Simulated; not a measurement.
# AlP: does the functional matter for S of electrons?

AlP (space group F4̄3m, No. 216), a = 5.451 Å. The same cell, computed in Quantum ESPRESSO with LDA and PBE; rigid bands, constant relaxation time.

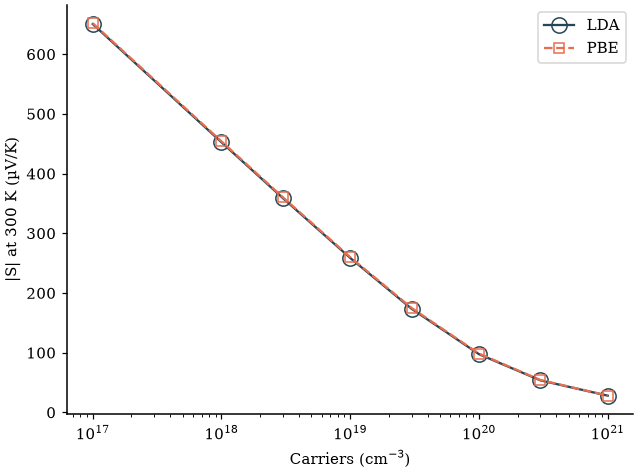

| functional | gap (eV) | |S| at 10²⁰ cm⁻³ (µV/K) |
| --- | --- | --- |
| LDA | 1.45 | 98 |
| PBE | 1.57 | 98 |

The gap ranges from 1.45 to 1.57 eV, but |S| of electrons at 10²⁰ cm⁻³ differs by only 1 µV/K: with one kind of carrier S depends on the shape of its own band edge, not on the gap.

Wall times in the study that this comes from, which may hold more runs than are used here (Quantum ESPRESSO's pw.x, AlP, 2 atoms, cutoff 44 Ry), all on 8 MPI ranks of Arm Neoverse V2, shared host:

| run | level | k-mesh | dense mesh | wall time |
| --- | --- | --- | --- | --- |
| SCF | LDA | 8×8×8 | – | 1.3 s |
| states at fixed density | LDA | 18×18×18 | 18×18×18 | 4.4 s |
| bands at fixed density | LDA | – | – | 2.9 s |
| SCF | PBE | 8×8×8 | – | 1.4 s |
| states at fixed density | PBE | 18×18×18 | 18×18×18 | 4.3 s |
| bands at fixed density | PBE | – | – | 2.8 s |

Each time is that of one step. Some steps read the files of earlier runs, which need not all be listed here.

[This study's Quantum ESPRESSO runs used version 7.5.]
